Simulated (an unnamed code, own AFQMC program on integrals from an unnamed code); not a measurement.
# CN (doublet): quantum Monte Carlo beside coupled cluster as a free ligand, def2-SVP

Aim: compute CN (doublet) with auxiliary-field quantum Monte Carlo on the same integrals as coupled cluster, and set the energies side by side.

Computed with the unnamed code, Gaussian basis, and an in-house AFQMC program on its integrals; all values are calculated. Level: def2-SVP, frozen cores.

The runs, in order: PBE (unrestricted); r2SCAN (unrestricted); PBE0 (unrestricted); B3LYP (unrestricted); wB97M-V (unrestricted); B2PLYP (unrestricted); CCSD(T) on ROHF; CCSDT(Q) on ROHF; CCSDTQ on ROHF; Phaseless AFQMC, CISD trial on ROHF; Phaseless AFQMC, single-determinant trial on ROHF; Free-projection AFQMC, CISD trial on ROHF; CCSD(T) on UHF; CCSDT(Q) on UHF; CCSDTQ on UHF; CCSD(T) on UHF; CCSD(T) on UHF; Phaseless AFQMC, CISD trial on UHF; Phaseless AFQMC, single-determinant trial on UHF; Free-projection AFQMC, CISD trial on UHF.

## Step 1: The geometry

The geometry is a PBE0/def2-SVP stationary point (not a proven minimum).

2 atoms, charge 0, spin multiplicity 2.

Atoms are counted from 1 here; the program's logs count them from 0.

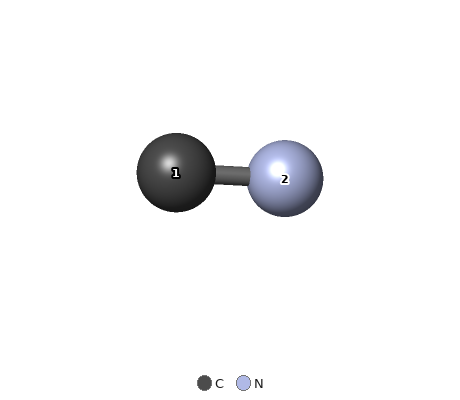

The geometry (carbon dark grey, nitrogen light blue); atoms are numbered from 1 in the order of the file.

Coordinates:

```xyz
2
CN
C     0.3453    1.9077   -0.3283
N     0.0337    2.9557   -0.7364
```

## Step 2: PBE (unrestricted)

File in.yaml:

```yaml
crystal:
  periodic: [false, false, false]
  atoms:
    - {symbol: C, position_ang: [0.345285, 1.907687, -0.328251]}
    - {symbol: N, position_ang: [0.033715, 2.955713, -0.736449]}
basis:
  gaussian: {orbitals: def2-SVP}
magnetization: {spin_polarized: true, initial_magnetization: 1}
hamiltonian: {xc: {name: PBE}}
output: {orbitals: {seedname: orbitals}}
```

The run is started by

```sh
$ dft run in.yaml --threads 2 --pin off --events-out ev --progress --plain --max-ram 10496MiB --backend cpu
```

Standard output (excerpt; [...] marks lines left out):

```text
Functional definition: PBE
  name "PBE"
  cite "Perdew, Burke & Ernzerhof, Phys. Rev. Lett. 77, 3865 (1996) doi:10.1103/PhysRevLett.77.3865"
  parent pbe
[...]
330 factors; their error is unknown
[...]
mean field -2517.98682321 eV, -92.5343090002 hartree, gradient 6.9e-5 eV, S^2 0.755348; 3 other end points of the search recorded, 0 dependent functions left out
reference -2517.98683827 eV, -92.5343095538 hartree; 7, 6 occupied and 21, 22 virtual orbitals, 330 factors
Total energy: -2517.98683827 eV, -92.5343095538 hartree
```

Wall time 0.3 s (2 threads of AMD EPYC 7R13 (Zen 3), shared host).

From the report: ⟨S²⟩ of the determinant 0.755 (pure doublet: 0.75).

## Step 3: r2SCAN (unrestricted)

in.yaml: that of step 2 with these lines changed.

```diff
@@ -8,3 +8,2 @@
 magnetization: {spin_polarized: true, initial_magnetization: 1}
-hamiltonian: {xc: {name: PBE}}
-output: {orbitals: {seedname: orbitals}}
+hamiltonian: {xc: {name: r2SCAN}}
```

The command is unchanged.

Standard output (excerpt; [...] marks lines left out):

```text
Functional definition: r2SCAN
  name "r2SCAN"
  cite "Furness, Kaplan, Ning, Perdew & Sun, J. Phys. Chem. Lett. 11, 8208 (2020) doi:10.1021/acs.jpclett.0c02405"
  cite "Furness, Kaplan, Ning, Perdew & Sun, J. Phys. Chem. Lett. 11, 9248 (2020) doi:10.1021/acs.jpclett.0c03077"
  parent r2scan
[...]
330 factors; their error is unknown
[...]
mean field -2519.41862796 eV, -92.5869268542 hartree, gradient 4.4e-6 eV, S^2 0.764621; 1 other end points of the search recorded, 0 dependent functions left out
reference -2519.41863194 eV, -92.5869270005 hartree; 7, 6 occupied and 21, 22 virtual orbitals, 330 factors
Total energy: -2519.41863194 eV, -92.5869270005 hartree
```

Run time: 0.45 s. Hardware: 2 threads of AMD EPYC 7R13 (Zen 3), shared host.

From the report: ⟨S²⟩ of the determinant 0.765 (pure doublet: 0.75).

## Step 4: PBE0 (unrestricted)

in.yaml: that of step 3 with these lines changed.

```diff
@@ -8,2 +8,3 @@
 magnetization: {spin_polarized: true, initial_magnetization: 1}
-hamiltonian: {xc: {name: r2SCAN}}
+hamiltonian: {xc: {name: PBE0}}
+output: {orbitals: {seedname: orbitals}}
```

Same command.

Standard output (excerpt; [...] marks lines left out):

```text
Functional definition: PBE0
  name "PBE0"
  cite "Adamo & Barone, J. Chem. Phys. 110, 6158 (1999) doi:10.1063/1.478522"
  cite "Perdew, Burke & Ernzerhof, Phys. Rev. Lett. 77, 3865 (1996) doi:10.1103/PhysRevLett.77.3865"
  parent pbe
[...]
288 factors; integrals over basis functions are off by at most 9.1e-4 eV
[...]
mean field -2517.75337138 eV, -92.5257298038 hartree, gradient 7.4e-6 eV, S^2 0.764616; 1 other end points of the search recorded, 0 dependent functions left out
reference -2517.75338301 eV, -92.5257302310 hartree; 7, 6 occupied and 21, 22 virtual orbitals, 288 factors
Total energy: -2517.75338301 eV, -92.5257302310 hartree
```

Run time: 0.21 s. Hardware: 2 threads of AMD EPYC 7R13 (Zen 3), shared host.

From the report: ⟨S²⟩ of the determinant 0.765 (pure doublet: 0.75).

## Step 5: B3LYP (unrestricted)

in.yaml: that of step 4 with these lines changed.

```diff
@@ -8,3 +8,2 @@
 magnetization: {spin_polarized: true, initial_magnetization: 1}
-hamiltonian: {xc: {name: PBE0}}
-output: {orbitals: {seedname: orbitals}}
+hamiltonian: {xc: {name: B3LYP}}
```

The command is unchanged.

Standard output (excerpt; [...] marks lines left out):

```text
Functional definition: B3LYP
  name "B3LYP"
  cite "Stephens, Devlin, Chabalowski & Frisch, J. Phys. Chem. 98, 11623 (1994) doi:10.1021/j100096a001"
  cite "Becke, Phys. Rev. A 38, 3098 (1988) doi:10.1103/PhysRevA.38.3098"
  cite "Lee, Yang & Parr, Phys. Rev. B 37, 785 (1988) doi:10.1103/PhysRevB.37.785"
  cite "Vosko, Wilk & Nusair, Can. J. Phys. 58, 1200 (1980) doi:10.1139/p80-159"
[...]
288 factors; integrals over basis functions are off by at most 9.1e-4 eV
[...]
mean field -2520.82130405 eV, -92.6384742497 hartree, gradient 3.5e-5 eV, S^2 0.758438; 1 other end points of the search recorded, 0 dependent functions left out
reference -2520.82142945 eV, -92.6384788580 hartree; 7, 6 occupied and 21, 22 virtual orbitals, 288 factors
Total energy: -2520.82142945 eV, -92.6384788580 hartree
```

Run time: 0.21 s. Hardware: 2 threads of AMD EPYC 7R13 (Zen 3), shared host.

From the report: ⟨S²⟩ of the determinant 0.758 (pure doublet: 0.75).

## Step 6: wB97M-V (unrestricted)

in.yaml: that of step 5 with these lines changed.

```diff
@@ -8,2 +8,3 @@
 magnetization: {spin_polarized: true, initial_magnetization: 1}
-hamiltonian: {xc: {name: B3LYP}}
+hamiltonian: {xc: {name: wB97M-V}}
+output: {orbitals: {seedname: orbitals}}
```

The command is unchanged.

Standard output (excerpt; [...] marks lines left out):

```text
Functional definition: wB97M-V
  name "wB97M-V"
  cite "Mardirossian & Head-Gordon, J. Chem. Phys. 144, 214110 (2016) doi:10.1063/1.4952647"
  cite "Becke, J. Chem. Phys. 107, 8554 (1997) doi:10.1063/1.475007"
  cite "Vydrov & Van Voorhis, J. Chem. Phys. 133, 244103 (2010) doi:10.1063/1.3521275"
  # Of w^i u^j: cxij and so on, Table III.
[...]
  gx(w, u) = 1 - cx + cx01*u + cx10*w
[...]
288 factors; integrals over basis functions are off by at most 9.1e-4 eV
60 factors; integrals over basis functions are off by at most 2.8e-5 eV
[...]
mean field -2519.97216275 eV, -92.6072688827 hartree, gradient 1.1e-5 eV, S^2 0.761622; 1 other end points of the search recorded, 0 dependent functions left out
reference -2519.97217936 eV, -92.6072694929 hartree; 7, 6 occupied and 21, 22 virtual orbitals, 288 factors
Total energy: -2519.97217936 eV, -92.6072694929 hartree
```

Wall time 0.58 s (2 threads of AMD EPYC 7R13 (Zen 3), shared host).

From the report: ⟨S²⟩ of the determinant 0.762 (pure doublet: 0.75).

## Step 7: B2PLYP (unrestricted)

in.yaml: that of step 6 with these lines changed.

```diff
@@ -8,3 +8,3 @@
 magnetization: {spin_polarized: true, initial_magnetization: 1}
-hamiltonian: {xc: {name: wB97M-V}}
-output: {orbitals: {seedname: orbitals}}
+hamiltonian: {xc: {name: B2PLYP}}
+correlation: {electrons: outside_noble_gas}
```

The command is unchanged.

Standard output (excerpt; [...] marks lines left out):

```text
Functional definition: B2PLYP
  name "B2PLYP"
  cite "Grimme, J. Chem. Phys. 124, 034108 (2006) doi:10.1063/1.2148954"
  cite "Becke, Phys. Rev. A 38, 3098 (1988) doi:10.1103/PhysRevA.38.3098"
  cite "Lee, Yang & Parr, Phys. Rev. B 37, 785 (1988) doi:10.1103/PhysRevB.37.785"
[...]
288 factors; integrals over basis functions are off by at most 9.1e-4 eV
[...]
mean field -2516.00736816 eV, -92.4615653689 hartree, gradient 3.5e-6 eV, S^2 0.795700; 2 other end points of the search recorded, 0 dependent functions left out
2 core orbitals not correlated: weight in the atoms' cores, before any rotation towards them, 1.000 or more for the frozen orbitals, at most 0.000 for the correlated occupied ones
reference -2516.00744989 eV, -92.4615683725 hartree; 5, 4 occupied and 21, 22 virtual orbitals, 288 factors
second order -9.40018439 eV of doubles, -0.00000000 eV of singles
Total energy: -2518.54549968 eV, -92.5548399818 hartree
```

Run time: 0.33 s. Hardware: 2 threads of AMD EPYC 7R13 (Zen 3), shared host.

From the report: ⟨S²⟩ of the determinant 0.796 (pure doublet: 0.75).

## Step 8: CCSD(T) on ROHF

File in.yaml:

```yaml
crystal:
  periodic: [false, false, false]
  atoms:
    - {symbol: C, position_ang: [0.345285, 1.907687, -0.328251]}
    - {symbol: N, position_ang: [0.033715, 2.955713, -0.736449]}
basis:
  gaussian: {orbitals: def2-SVP}
magnetization: {spin_polarized: false, initial_magnetization: 1}
correlation: {method: ccsd_t, electrons: outside_noble_gas, hamiltonian_folder: ham}
```

The run is started by

```sh
$ dft run in.yaml --threads 3 --pin off --events-out ev --progress --plain --max-ram 31488MiB --backend cuda --devices 0, --max-vram 37GiB
```

Standard output (excerpt; [...] marks lines left out):

```text
Functional definition: HF
  name "HF"
  cite "Fock, Z. Phys. 61, 126 (1930) doi:10.1007/BF01340294"
  parent pbe
[...]
288 factors; integrals over basis functions are off by at most 9.1e-4 eV
[...]
mean field -2506.47643489 eV, -92.1113100316 hartree, gradient 1.7e-6 eV, S^2 0.750000; 6 other end points of the search recorded, 0 dependent functions left out
[...]
reference -2506.47643489 eV, -92.1113100316 hartree; 5, 4 occupied and 21, 22 virtual orbitals, 288 factors
second order -7.22280811 eV of doubles, -0.06539504 eV of singles
cycle   1  -7.58507515 eV  change    3.9e-3 eV  update   6.6e-3
[...]
cycle  10  -7.59541460 eV  change   -2.2e-6 eV  update   3.5e-6
perturbative correction -0.36960695 eV, -0.0135828050 hartree
Total energy: -2514.44145645 eV, -92.4040191748 hartree
```

Run time: 5.5 s. Hardware: 1 × NVIDIA H100 80GB HBM3 with 3 threads of AMD EPYC 7R13 (Zen 3), shared host.

From the report: correlation -7.9650 eV; T1 0.057; largest double amplitude 0.10.

This run also writes the integrals to the folder ham.

## Step 9: CCSDT(Q) on ROHF

in.yaml: that of step 8 with these lines changed.

```diff
@@ -8,2 +8,2 @@
 magnetization: {spin_polarized: false, initial_magnetization: 1}
-correlation: {method: ccsd_t, electrons: outside_noble_gas, hamiltonian_folder: ham}
+correlation: {method: ccsdt_q, electrons: outside_noble_gas}
```

Launched as before.

Standard output (excerpt; [...] marks lines left out):

```text
Functional definition: HF
  name "HF"
  cite "Fock, Z. Phys. 61, 126 (1930) doi:10.1007/BF01340294"
  parent pbe
[...]
496 factors; integrals over basis functions are off by at most 1.0e-7 eV
[...]
mean field -2506.47645165 eV, -92.1113106473 hartree, gradient 1.2e-6 eV, S^2 0.750000; 6 other end points of the search recorded, 0 dependent functions left out
[...]
reference -2506.47645165 eV, -92.1113106473 hartree; 5, 4 occupied and 21, 22 virtual orbitals, 496 factors
second order -7.22281550 eV of doubles, -0.06539510 eV of singles
cycle   1  -7.03697420 eV  change    2.5e-1 eV  update   1.2e-1
[...]
cycle  19  -7.99413242 eV  change   -9.6e-7 eV  update   9.8e-7
perturbative correction -0.04149812 eV, -0.0015250276 hartree
Total energy: -2514.51208218 eV, -92.4066146227 hartree
```

Run time: 4.9 s. Hardware: 1 × NVIDIA H100 80GB HBM3 with 3 threads of AMD EPYC 7R13 (Zen 3), shared host; peak host memory 0.83 GiB.

From the report: correlation -8.0356 eV; T1 0.060; largest double amplitude 0.11.

## Step 10: CCSDTQ on ROHF

in.yaml: that of step 9 with these lines changed.

```diff
@@ -8,2 +8,2 @@
 magnetization: {spin_polarized: false, initial_magnetization: 1}
-correlation: {method: ccsdt_q, electrons: outside_noble_gas}
+correlation: {method: ccsdtq, electrons: outside_noble_gas}
```

The command is unchanged.

Standard output (excerpt; [...] marks lines left out):

```text
Functional definition: HF
  name "HF"
  cite "Fock, Z. Phys. 61, 126 (1930) doi:10.1007/BF01340294"
  parent pbe
[...]
496 factors; integrals over basis functions are off by at most 1.0e-7 eV
[...]
mean field -2506.47645165 eV, -92.1113106473 hartree, gradient 1.2e-6 eV, S^2 0.750000; 6 other end points of the search recorded, 0 dependent functions left out
[...]
2 core orbitals not correlated: weight in the atoms' cores, before any rotation towards them, 1.000 or more for the frozen orbitals, at most 0.000 for the correlated occupied ones
reference -2506.47645165 eV, -92.1113106473 hartree; 5, 4 occupied and 21, 22 virtual orbitals, 496 factors
second order -7.22281550 eV of doubles, -0.06539510 eV of singles
cycle   1  -7.03697420 eV  change    2.5e-1 eV  update   1.2e-1
[...]
cycle  21  -8.03057805 eV  change    1.4e-7 eV  update   9.3e-7
Total energy: -2514.50702970 eV, -92.4064289473 hartree
```

Wall time 24 s (1 × NVIDIA H100 80GB HBM3 with 3 threads of AMD EPYC 7R13 (Zen 3), shared host); peak host memory 0.86 GiB.

From the report: correlation -8.0306 eV; T1 0.059; largest double amplitude 0.11.

## Step 11: Phaseless AFQMC, CISD trial on ROHF

It reads the integrals that the CCSD(T) run on this determinant wrote.

The run is started by

```sh
$ afqmc ham --method phaseless --trial cisd --walkers 4000 --populations 20 --least-time 60 --time-step 0.005 --steps-per-block 50 --equilibration-blocks 56 --max-blocks 4000 --target-error 0.00018 --factor-cut 1e-05 --start spin_pure --seed 1035 --release-times 0.24,0.51,0.99,1.62,2.4 --release-step 0.03 --release-every 3 --taylor-order 6
```

Standard output:

```text
orbitals 26  electrons 5 4  factors 190 of 288
reference energy -92.11131003 Eh
CCSD correlation -0.27912591 Eh in 15 cycles, weight of the determinant in the CISD state 0.8375
energy of the start -92.390419 Eh
 block  time / (1/Eh)  mean weight  energy / Eh
     1     0.250  0.9999  -92.388866
     2     0.500  1.0001  -92.393952
     3     0.750  1.0000  -92.396317
     4     1.000  0.9998  -92.397927
     5     1.250  1.0000  -92.400756
     6     1.500  0.9996  -92.401921
     7     1.750  0.9996  -92.401522
     8     2.000  1.0002  -92.402116
     9     2.250  1.0002  -92.403602
    10     2.500  0.9998  -92.404346
    19     4.750  0.9998  -92.408455
    28     7.000  1.0002  -92.405092
    37     9.250  0.9999  -92.406476
    46    11.500  0.9997  -92.402821
    55    13.750  1.0000  -92.403790
    64    16.000  0.9999  -92.405214
    73    18.250  1.0001  -92.404661
    82    20.500  1.0000  -92.402834
    91    22.750  0.9998  -92.403860
   100    25.000  0.9999  -92.405217
   109    27.250  1.0002  -92.405836
   118    29.500  1.0005  -92.403980
   127    31.750  0.9999  -92.406764
   136    34.000  0.9997  -92.404262
   145    36.250  0.9999  -92.402339
   154    38.500  0.9998  -92.402434
   163    40.750  1.0002  -92.408750
   172    43.000  1.0000  -92.402787
   181    45.250  1.0002  -92.405066
   190    47.500  1.0001  -92.404955
   199    49.750  1.0003  -92.406124
   208    52.000  0.9999  -92.402720
   217    54.250  0.9996  -92.405045
   226    56.500  1.0003  -92.407122
   235    58.750  1.0000  -92.406150
   244    61.000  1.0001  -92.402008
   253    63.250  0.9999  -92.405226
   262    65.500  0.9997  -92.400270
   271    67.750  0.9998  -92.403623
   280    70.000  1.0002  -92.403713
   289    72.250  1.0001  -92.404139
   298    74.500  1.0003  -92.404544
   307    76.750  1.0002  -92.402620
   316    79.000  1.0001  -92.407392
   325    81.250  0.9998  -92.403907
   334    83.500  1.0000  -92.405746
   343    85.750  1.0004  -92.405418
   352    88.000  0.9996  -92.403589
   361    90.250  0.9996  -92.407938
   370    92.500  1.0000  -92.405506
error from the spread of 20 populations
released: time / (1/Eh)  energy / Eh  error  mean overlap
  0.24  -92.405033  0.000119  1.0004
  0.51  -92.405683  0.000117  0.9991
  0.99  -92.406110  0.000161  0.9993
  1.62  -92.406340  0.000177  0.9995
  2.40  -92.407077  0.000608  0.9988
energy -92.404304 +/- 0.000177 Eh
```

Energy -2514.4492 ± 0.0048 eV. Caveats: constraint bias not in the error.

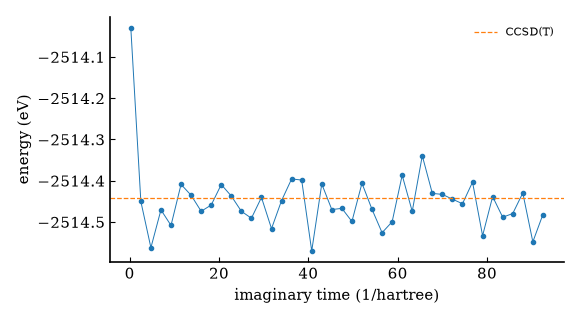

Block energies along the walk.

## Step 12: Phaseless AFQMC, single-determinant trial on ROHF

It reads the integrals that the CCSD(T) run on this determinant wrote.

The run is started by

```sh
$ afqmc ham --method phaseless --trial hf --walkers 4000 --populations 20 --least-time 40 --time-step 0.005 --steps-per-block 20 --equilibration-blocks 224 --max-blocks 4000 --target-error 0.0009000000000000001 --factor-cut 1e-05 --start spin_pure --seed 976 --taylor-order 6
```

Standard output:

```text
orbitals 26  electrons 5 4  factors 190 of 288
reference energy -92.11131003 Eh
CCSD correlation -0.27912591 Eh in 15 cycles, weight of the determinant in the CISD state 0.8375
energy of the start -92.111310 Eh
 block  time / (1/Eh)  mean weight  energy / Eh
     1     0.100  1.0016  -92.181347
     2     0.200  1.0022  -92.228455
     3     0.300  1.0019  -92.263544
     4     0.400  1.0014  -92.292041
     5     0.500  1.0016  -92.314325
     6     0.600  1.0014  -92.327010
     7     0.700  1.0008  -92.341255
     8     0.800  1.0008  -92.346201
     9     0.900  1.0007  -92.353961
    10     1.000  1.0009  -92.358020
    20     2.000  1.0006  -92.389009
    39     3.900  1.0001  -92.395057
    58     5.800  1.0004  -92.397999
    77     7.700  1.0001  -92.390622
    96     9.600  1.0002  -92.401611
   115    11.500  1.0003  -92.406607
   134    13.400  0.9999  -92.408815
   153    15.300  1.0001  -92.419557
   172    17.200  1.0003  -92.404280
   191    19.100  1.0002  -92.402284
   210    21.000  1.0006  -92.400985
   229    22.900  0.9997  -92.408337
   248    24.800  0.9997  -92.395922
   267    26.700  1.0000  -92.409981
   286    28.600  1.0002  -92.414145
   305    30.500  0.9996  -92.401754
   324    32.400  1.0005  -92.400392
   343    34.300  0.9999  -92.404802
   362    36.200  0.9999  -92.396730
   381    38.100  1.0003  -92.399293
   400    40.000  0.9999  -92.402277
   419    41.900  0.9998  -92.395310
   438    43.800  1.0006  -92.394006
   457    45.700  1.0000  -92.403396
   476    47.600  1.0000  -92.396930
   495    49.500  1.0004  -92.415401
   514    51.400  0.9998  -92.404532
   533    53.300  0.9995  -92.403251
   552    55.200  1.0005  -92.400213
   571    57.100  0.9999  -92.396987
   590    59.000  0.9998  -92.399390
   609    60.900  1.0002  -92.398123
   628    62.800  0.9999  -92.409892
   647    64.700  1.0004  -92.407089
   666    66.600  1.0002  -92.394958
   685    68.500  1.0001  -92.411077
   704    70.400  1.0001  -92.407735
   723    72.300  1.0001  -92.394301
   742    74.200  0.9998  -92.402177
   761    76.100  0.9998  -92.394933
   780    78.000  1.0005  -92.403805
error from the spread of 20 populations
energy -92.402338 +/- 0.000892 Eh
```

Energy -2514.3957 ± 0.0243 eV. Caveats: constraint bias not in the error.

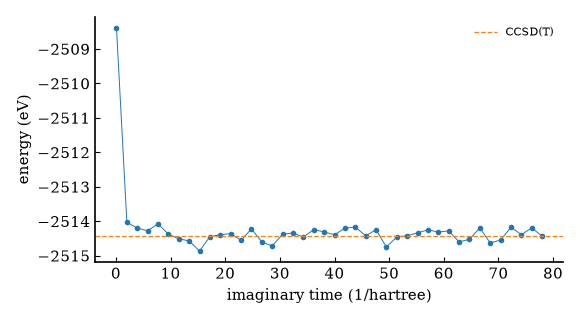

Block energies along the walk.

## Step 13: Free-projection AFQMC, CISD trial on ROHF

It reads the integrals that the CCSD(T) run on this determinant wrote.

The run is started by

```sh
$ afqmc ham --method free --trial cisd --walkers 4000 --time-step 0.03 --max-blocks 4000 --target-error 0.00036 --factor-cut 1e-05 --seed 585 --times 0,0.3,0.6,1.2,1.8,2.4,3.6,4.8,6 --taylor-order 8
```

Standard output:

```text
orbitals 26  electrons 5 4  factors 190 of 288
reference energy -92.11131003 Eh
CCSD correlation -0.27912591 Eh in 15 cycles, weight of the determinant in the CISD state 0.8375
repeat  energy at the last time / Eh  error
    10  -92.403319  0.001084
    20  -92.404615  0.000834
    30  -92.404918  0.000715
    40  -92.405627  0.000612
    50  -92.405845  0.000537
    60  -92.405814  0.000506
    70  -92.405961  0.000469
    80  -92.406193  0.000436
    90  -92.406242  0.000397
   100  -92.406492  0.000379
   110  -92.406693  0.000355
time / (1/Eh)  energy / Eh  error  mean overlap
  0.00  -92.390452  0.000044  1.1941
  0.30  -92.400424  0.000057  1.1947
  0.60  -92.403465  0.000064  1.1977
  1.20  -92.405393  0.000068  1.2047
  1.80  -92.405836  0.000080  1.2123
  2.40  -92.406430  0.000101  1.2171
  3.60  -92.406305  0.000150  1.2388
  4.80  -92.406433  0.000220  1.2549
  6.00  -92.406697  0.000352  1.2758
energy -92.406697 +/- 0.000352 Eh
```

Energy -2514.5143 ± 0.0096 eV. Caveats: remainder of the start not in the error.

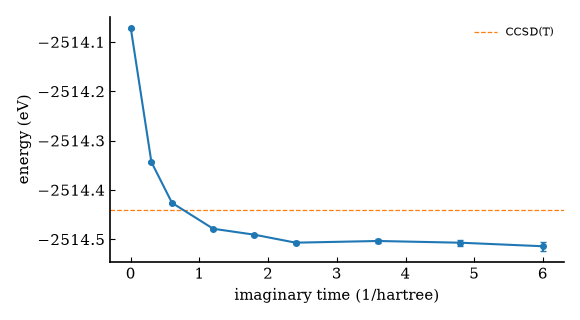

Energy against projection time, with error bars.

[end of part 1 of 2]
